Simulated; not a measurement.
# Energy along a hop: Na_i in AlBO₃

A Na interstitial in AlBO₃ (R3̄c), in a supercell of 80 atoms. A path for a Na atom between two relaxed sites was found by the nudged elastic band method with five images, the highest of which climbs to the saddle (PBEsol). Points are images; the line only guides the eye.

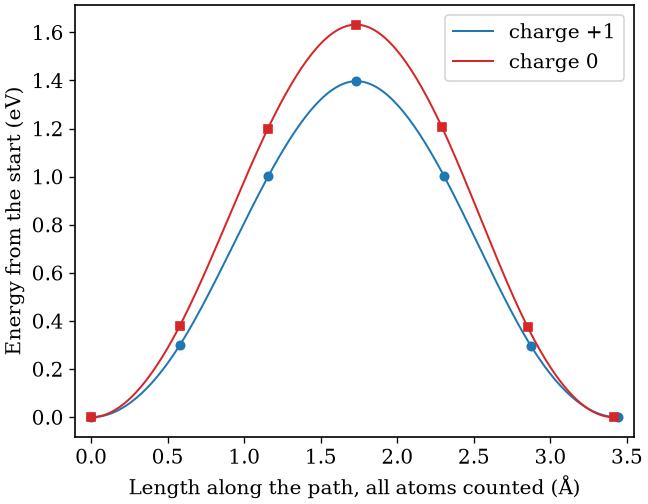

The hop is easiest in charge state +1 and hardest in 0. The barrier in charge state +1 is 1.40 eV, the same both ways to within 0.01 eV. At the highest image the moving Na atom is 1.85 Å from its nearest neighbour, an O atom, against 1.92 Å from a B atom at the start. The barrier in charge state 0 is 1.63 eV, the same both ways to within 0.01 eV. With an assumed attempt frequency of 10¹³ per second, that means practically no hops at 300 K in charge state +1. Charged cells stand in a uniform background. The host's structure is taken as given; whether AlBO₃ has it at room conditions isn't tested.

Values given without a source come from calculations.

Measured cost of the runs behind these results (nudged elastic band, NaAl16B16O48, 81 atoms, k-mesh 1×1×1, cutoff 420 eV), all on 4 threads of Arm Neoverse V1, shared host:

| level | charge | wall time |
| --- | --- | --- |
| PBEsol | +1 | 9.4 min |
| PBEsol, spin-polarised | 0 | 23 min |
